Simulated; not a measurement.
# Charge state +1 of H_i (antibonding, by C) in SiC (P6_3mc), part 2 of 2

How does the lattice of SiC (P6_3mc) respond to H_i (antibonding, by C) at charge +1, and which states lie at the filling edge? The model is a cell of 108 host atoms with 1 H put in.

Plane-wave PAW DFT, r2SCAN and HSE06; relaxation and single points of a defect supercell at fixed charge in a uniform background.

So far: Set-up; Relaxing the atoms, r2SCAN.

In doubt: a hybrid run on one k-point, which bears on gaps, levels and energies.

## (3) Geometry, HSE06

Level of this step: plane-wave PAW DFT, HSE06; relaxation of all atoms of a supercell at fixed charge in a uniform background; PAW set soft_1.

A change of functional changes the forces, most of all where a carrier localises, so the structure is relaxed again under HSE06.

qp1.hrelax/input.yaml reads:

```yaml
crystal:
  checkpoint: "../qp1.relax.run"
  host: checkpoint
total_charge: 1
basis:
  ecutwfc: 420
  xc_grid: 2
hamiltonian:
  xc: hse06
  pseudopotentials: { kind: paw, paw: { folder: soft_1 } }
kpoints:
  mp_grid: { grid: [1, 1, 1], shift: [0.25, 0.25, 0.25] }
scf:
  occupations: { method: fixed }
  max_iter: 80
output:
  forces: true
  charged_corrections:
    epsilon: [7.09, 7.09, 7.35]
    static_epsilon: [10.43, 10.43, 10.95]
    defect_position: [0.490717, 0.509283, 0.565916]
relax:
  f_tol: 0.03
  max_steps: 40
  escape_saddle: false
checkpoint:
  write: "../qp1.hrelax.run"
  compress: false
  write_wavefunctions: true
  write_every: 100000
```

Run with:

```console
$ dft run input.yaml --threads 8 --pin off --max-ram 18841MiB --backend cpu --events-out ev --progress --plain --runs-dir out
```

Numbers of over 12 decimals in the logs are rounded to 6 here.

The program printed:

```text
[...]
Warning: kpoints.mp_grid.shift: disabling space-group detection — at a shift other than 0 and half a step a hybrid functional's run that is held to the crystal's symmetry can end above its lowest state, and by default nothing tells of it, so the full k-mesh [...]
crystal.checkpoint: the structure is that of <dir>, a `relax` run, at its step 6: its result, under r2scan at a charge of 1 e; 109 atoms read, 0 with a starting moment; this deck's functional is hse06; no density is read with it (checkpoint.read); [...]
exact exchange: scf.exx.singularity resolves to wigner_seitz, which cuts the screened interaction at the faces of the exchange supercell's Wigner-Seitz cell, so that each pair interacts once, at the shortest of its separations (the periodic images that this [...]
[...]
davidson cushion auto → on  (no smearing: the cushion is to keep the highest requested band from converging to the state above it; pin scf.eigensolver.cushion to override)
Crystal: 109 atoms, lattice volume = 1116.095 Å³
Basis set: ecut = 420 eV, 21747 PW (Γ), exchange–correlation on 128×128×216 points (8 copies of the dense FFT grid, shifted against one another)
Bands: 325, of which v1, the nominal top of the filled ones, is band 216 counted from 1 (215 counted from 0)
Symmetry: 1 space group operations
k-points: 1
[...]
SCF iter   1: F=—  HF=-48016.566133 eV  |F-HF|=—  |Δ(HF+E_count)|=         —  Δρ=1.39e-1  dr2=2.65e2  ethr=1.00e-1  ⟨swp⟩=6.0  Hψ=1288  notcnv=0
[...]
SCF iter  14: F=-47935.394575 eV  HF=-47935.394575 eV  |F-HF|=5.81e-8  |Δ(HF+E_count)|=   1.62e-7  Δρ=2.51e-6  dr2=8.47e-8  ethr=1.55e-10  ⟨swp⟩=4.0  Hψ=880  notcnv=0
SCF 1 converged in 14 iterations: F = -47935.394575 eV  dr2 = 8.47e-8
[...]
Exchange kernel: α = 0.2500, screened, ω = 0.2079 Å⁻¹, Wigner–Seitz truncation, v(0) = 889.3180 eV·Å³, q-mesh 1×1×1, nearest image of the exchange supercell L = 9.24 Å, pair-density grid 40×40×72, without the augmentation charges, whose exchange is taken in [...]
Frozen-core exchange: fock
[...]
SCF iter   7: F=-47970.032366 eV  HF=-47970.032391 eV  |F-HF|=2.53e-5  |Δ(HF+E_count)|=   8.78e-5  Δρ=5.22e-5  dr2=4.74e-5  ethr=7.27e-8  ⟨swp⟩=3.0  Hψ=772  notcnv=0
SCF 2 stopped early in 7 iterations: F = -47970.032366 eV  dr2 = 4.74e-5
  Residual-converged pass: ⟨swp⟩=4.0  Hψ=1009  notcnv=0  max |occ|·‖R‖ = 5.0e-6 eV (tolerance 6.7e-6 eV)  dr2=4.69e-5  dr2_onsite=4.49e-7  max |Δocc| = 0.0e0
hybrid outer 1: dexx = +1.417e-1 eV, tail = 1.18e-4 eV
SCF iter   1: F=—  HF=-47970.031599 eV  |F-HF|=—  |Δ(HF+E_count)|=         —  Δρ=2.25e-5  dr2=2.63e-5  ethr=1.36e-7  ⟨swp⟩=7.0  Hψ=790  notcnv=0
[...]
SCF iter   5: F=-47970.031595 eV  HF=-47970.031595 eV  |F-HF|=6.55e-11  |Δ(HF+E_count)|=   4.57e-8  Δρ=1.14e-6  dr2=8.20e-9  ethr=5.41e-11  ⟨swp⟩=5.0  Hψ=840  notcnv=0
SCF 3 converged in 5 iterations: F = -47970.031595 eV  dr2 = 8.20e-9
[...]
hybrid outer 2: dexx = +6.815e-7 eV, tail = 1.90e-8 eV, Δε = 1.43e-3 eV (about 2.99e-5 eV left of the loop's levels), ΔF = 2.92e-3 eV/Å (tail 2.09e-4)
relax step   1: F+E_penalty+E_count = -47970.03159501 eV  Δ(F+E_penalty+E_count) = +0.000e0 eV  max|allowed force component| = 1.085e-1 eV/Å  Δτ_max = 0.0000 Å  (26 SCF iters, accepted)
[...]
relax step   2: F+E_penalty+E_count = -47970.03216260 eV  Δ(F+E_penalty+E_count) = -5.676e-4 eV  max|allowed force component| = 4.245e-2 eV/Å  Δτ_max = 0.0059 Å  (12 SCF iters, accepted)
[...]
relax step   3: F+E_penalty+E_count = -47970.03226577 eV  Δ(F+E_penalty+E_count) = -1.032e-4 eV  max|allowed force component| = 7.322e-3 eV/Å  Δτ_max = 0.0021 Å  (11 SCF iters, accepted)
hybrid SCF converged: 2 outer / 11 inner (+0 warm-up), last move |dexx| = 5.27e-10 eV, tail = 2.89e-9 eV
Stability not checked: this state was not tested for a lower state beside it, because the functional holds exact exchange (a hybrid, or Hartree-Fock), whose exchange loop this test does not read (fock_operator; see scf.lower_state_search)
Free energy (F): -47970.032266 eV
[...]
Internal energy: -47970.032266 eV  (E = F + TS)
E sigma→0 (E₀):  -47970.032266 eV
Fermi energy:    8.640450 eV
[...]
--- Forces (eV/Å), atoms counted from 1 ---
  atom   1  Si     0.00026191     0.00224439    -0.00057248
  atom   2  Si     0.00140332     0.00060859    -0.00058327
  [... 12 atoms left out ...]
  atom  15  Si    -0.00119943     0.00067000     0.00120208
  [... 7 atoms left out ...]
  atom  23  C      0.00164639     0.00182551     0.00057410
  [... 27 atoms left out ...]
  atom  51  Si    -0.00111528     0.00178370    -0.00417952
  [... 1 atom left out ...]
  atom  53  Si    -0.00094425    -0.00005372     0.00138846
  [... 3 atoms left out ...]
  atom  57  C     -0.00084444    -0.00036194    -0.00064769
  [... 1 atom left out ...]
  atom  59  C      0.00206737     0.00650053     0.00732157
  [... 3 atoms left out ...]
  atom  63  Si    -0.00091867     0.00105152     0.00059855
  [... 7 atoms left out ...]
  atom  71  C      0.00032153     0.00012440     0.00047717
  [... 29 atoms left out ...]
  atom 101  Si    -0.00062534    -0.00358768     0.00319370
  [... 7 atoms left out ...]
  atom 109  H     -0.00395667    -0.00231033    -0.00416490
  max |Σ_I F_I| component: 5.03e-5 eV/Å
[...]
--- Band table (eV) ---
[...]
guard bands above this table: 30 of the run's 325 bands. The solve was not asked for them (output.publish_guard_bands: true or output.eigenvalues: true publishes all)
--- Relaxed structure (3 steps of the walk, 3 accepted, 0 SCFs on fresh bases) ---
  F+E_penalty+E_count = -47970.03226577 eV   max|allowed force component| = 7.322e-3 eV/Å
  atoms:
    - { symbol: Si, position: [0.112011, 0.221202, 0.833803] }
    - { symbol: Si, position: [0.221235, 0.110113, 0.331901] }
    [... 12 atoms left out ...]
    - { symbol: Si, position: [0.222083, 0.442751, 0.667319] }
    [... 7 atoms left out ...]
    - { symbol: C, position: [0.222056, 0.443643, 0.541500] }
    [... 27 atoms left out ...]
    - { symbol: Si, position: [0.558834, 0.441054, 0.673770] }
    [... 1 atom left out ...]
    - { symbol: Si, position: [0.321911, 0.324011, 0.496230] }
    [... 3 atoms left out ...]
    - { symbol: C, position: [0.446180, 0.554077, 0.708398] }
    [... 1 atom left out ...]
    - { symbol: C, position: [0.552234, 0.447499, 0.543081] }
    [... 3 atoms left out ...]
    - { symbol: Si, position: [0.557559, 0.778236, 0.667352] }
    [... 7 atoms left out ...]
    - { symbol: C, position: [0.556824, 0.778381, 0.541476] }
    [... 29 atoms left out ...]
    - { symbol: Si, position: [0.676688, 0.678862, 0.495978] }
    [... 7 atoms left out ...]
    - { symbol: H, position: [0.489050, 0.515588, 0.567105] }
```

Elapsed: 11 min, on 8 threads of Arm Neoverse V1, shared host; peak memory 3.5 GiB; 81 min of CPU time.

The steps of the relaxation:

```tsv
step	energy less that of the first step (eV)	largest force component (eV/Å)
1	0.0000	0.1085
2	-0.0006	0.0425
3	-0.0007	0.0073
```

The largest force component ends at 0.0073 eV/Å, within the tolerance of 0.03 eV/Å. The energy fell by 0.00 eV.

Neighbours of H109 at the end:

```tsv
atom	distance (Å)
C59	1.111
Si101	1.954
Si53	1.982
Si51	1.982
C71	2.217
C57	2.232
C23	2.244
Si63	2.654
Si65	2.665
Si15	2.677
```

## (4) Single point

This run also reports how far each state near the gap is spread.

qp1.hybq/input.yaml reads:

```yaml
crystal:
  checkpoint: "../qp1.hrelax.run"
  host: checkpoint
total_charge: 1
basis:
  ecutwfc: 420
  xc_grid: 2
hamiltonian:
  xc: hse06
  pseudopotentials: { kind: paw, paw: { folder: soft_1 } }
kpoints:
  mp_grid: { grid: [1, 1, 1], shift: [0.25, 0.25, 0.25] }
scf:
  occupations: { method: fixed }
  max_iter: 80
output:
  forces: true
  charged_corrections:
    epsilon: [7.09, 7.09, 7.35]
    static_epsilon: [10.43, 10.43, 10.95]
    defect_position: [0.490717, 0.509283, 0.565916]
  eigenvalues: true
  eigenstates: { localisation: true }
  populations: true
checkpoint:
  read: "../qp1.hrelax.run"
  write: "../qp1.hybq.run"
  compress: false
  write_wavefunctions: false
  write_every: 100000
```

The program printed:

```text
[...]
Crystal: 109 atoms, lattice volume = 1116.095 Å³
Basis set: ecut = 420 eV, 21747 PW (Γ), exchange–correlation on 128×128×216 points (8 copies of the dense FFT grid, shifted against one another)
Bands: 325, of which v1, the nominal top of the filled ones, is band 216 counted from 1 (215 counted from 0)
Symmetry: 1 space group operations
k-points: 1
[...]
Stability of the state it starts from, as read at its close in the unpolarized treatment: not read, because the functional holds exact exchange (a hybrid, or Hartree-Fock), whose exchange loop this test does not read (fock_operator)
[...]
Frozen-core exchange: fock
[...]
SCF iter   2: F=-47970.032266 eV  HF=-47970.032266 eV  |F-HF|=1.60e-10  |Δ(HF+E_count)|=  1.75e-10  Δρ=2.59e-7  dr2=4.24e-10  ethr=2.93e-12 (applied; sched 1.00e-12)  ⟨swp⟩=2.0  Hψ=715  notcnv=0
SCF 1 converged in 2 iterations: F = -47970.032266 eV  dr2 = 4.24e-10
[...]
[... 7 atoms left out ...]
  atom  71  C      0.00031935     0.00013881     0.00048073
  [... 29 atoms left out ...]
  atom 101  Si    -0.00062427    -0.00358067     0.00319470
  [... 7 atoms left out ...]
  atom 109  H     -0.00393826    -0.00231924    -0.00416851
  max |Σ_I F_I| component: 3.76e-5 eV/Å
[...]
F Makov-Payne    = n/a  (the rows are of the electrons' constant alone; dft place-levels tells what screens the charge)
[...]
--- Band table (eV) ---
[...]
--- Löwdin populations: 109 sites ---
  site symbol       q [e]
     0     Si      2.9516
     1     Si      2.9511
[...]
14     Si      2.9765
[...]
22      C      4.9507
[...]
50     Si      2.9409
  [... 1 atom left out ...]
    52     Si      2.9410
[...]
56      C      4.9506
  [... 1 atom left out ...]
    58      C      4.9435
  [... 3 atoms left out ...]
    62     Si      2.9769
  [... 7 atoms left out ...]
    70      C      4.9508
  [... 29 atoms left out ...]
   100     Si      2.9387
  [... 7 atoms left out ...]
   108      H      0.7000
  spilling = 0.009948 (of n_electrons = 432.000000)
[key lines of the parts left out:]
Free energy (F): -47970.032266 eV
Fermi energy:    8.640449 eV
```

Wall time 2.8 min (8 threads); peak memory 3.8 GiB; 20 min of CPU time.

The column dr2 measures how far the density is from self-consistency, as an energy; F and HF (Harris–Foulkes) agree once it is small.

States next to the filling edge at the first k-point, on the run's own zero (eigenstates.tsv). The participation number counts the atoms that a state is spread over, of 109; bands count from 0.

```tsv
spin	band	energy (eV)	occupation	participation	largest share on	share
both	210	8.154	2.00	68.8	C72	0.03
both	211	8.236	2.00	69.9	C68	0.03
both	212	8.397	2.00	79.8	C103	0.02
both	213	8.422	2.00	72.2	C24	0.03
both	214	8.471	2.00	68.3	C72	0.03
both	215	8.640	2.00	76.9	C36	0.02
both	216	12.245	0.00	78.8	Si51	0.03
both	217	12.307	0.00	89.5	Si89	0.02
both	218	12.611	0.00	87.7	Si16	0.02
both	219	12.653	0.00	83.6	Si52	0.02
both	220	12.854	0.00	101.2	Si89	0.02
```

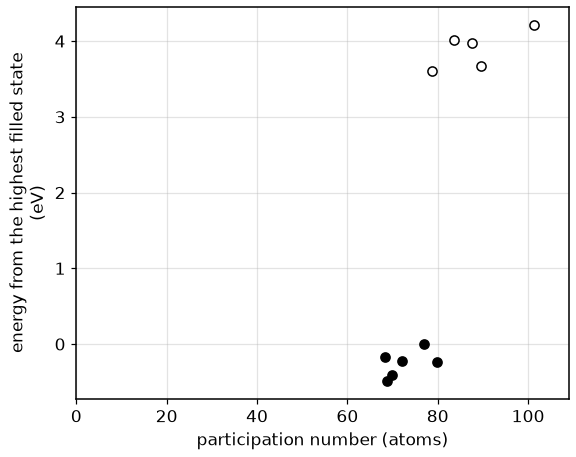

States next to the filling edge at the first k-point: energy against spread. Filled marks are occupied, open marks empty.

Under HSE06 at one point at (¼, ¼, ¼), the highest filled state is spread over 77 of 109 atoms, and the lowest empty one, 3.60 eV above it, is spread over 79 of 109 atoms.

Löwdin populations of the atoms near the centre, and their excess over far atoms of the same element, which can also hold differences between inequivalent host sites (the log counts sites from 0):

```tsv
atom	distance from the centre (Å)	electrons	excess
H109	0.07	0.700	-
C59	1.04	4.944	-0.005
Si53	1.95	2.941	-0.019
Si101	1.96	2.939	-0.021
Si51	1.96	2.941	-0.019
C57	2.27	4.951	0.002
C23	2.27	4.951	0.002
C71	2.27	4.951	0.002
```

## (5) Results

- charge: +1
- total moment: none, the run has no spin polarisation
- energy gained in the first finished relaxation of this state as set up: 3.89 eV, from the start as set up
- largest displacement from the places given at the start (HSE06): 0.12 Å, counted against the far atoms
- neighbours of H109 (HSE06): C 1.11, Si 1.95, Si 1.98, Si 1.98, C 2.22, C 2.23, C 2.24 Å
- highest filled state at the first k-point: spread over 77 of 109 atoms
- lowest empty state at the first k-point: 3.60 eV above it, spread over 79 of 109 atoms

**Reading.** At charge +1 the cell relaxes by 3.89 eV from its start (a figure that depends in part on that start) in its first finished relaxation; after the last one (HSE06) atoms stand up to 0.12 Å from the places given at the start; at the first k-point the highest filled state is spread over 77 of 109 atoms and the lowest empty one lies 3.60 eV above it. The energy fell by 3.887 eV from the randomly displaced start; against the sites as typed, Si101 ends farthest off, by 0.12 Å, once the mean shift is taken out. Under HSE06, from the first step to the last the energy fell by 0.001 eV, and the largest move was 0.008 Å (H109). Keep in mind: one k-point off the zone centre stands for the whole zone.

[Logs are printed without paths, hosts, clocks, repeated set-up lines and the standing remarks that a program may print on its own settings, such as how far it seeks lower states.]

[Hosts, paths, dates, database ids (printed as entryN), source tags and the programs' standing remarks are cut or masked in the printed files.]

[A defect's name tells the site on which it was built; relaxed atoms can leave that site.]

[For some hosts the program warned that the k-mesh of the response run may be too coarse for force constants and the static dielectric constant; such warnings are not shown here.]
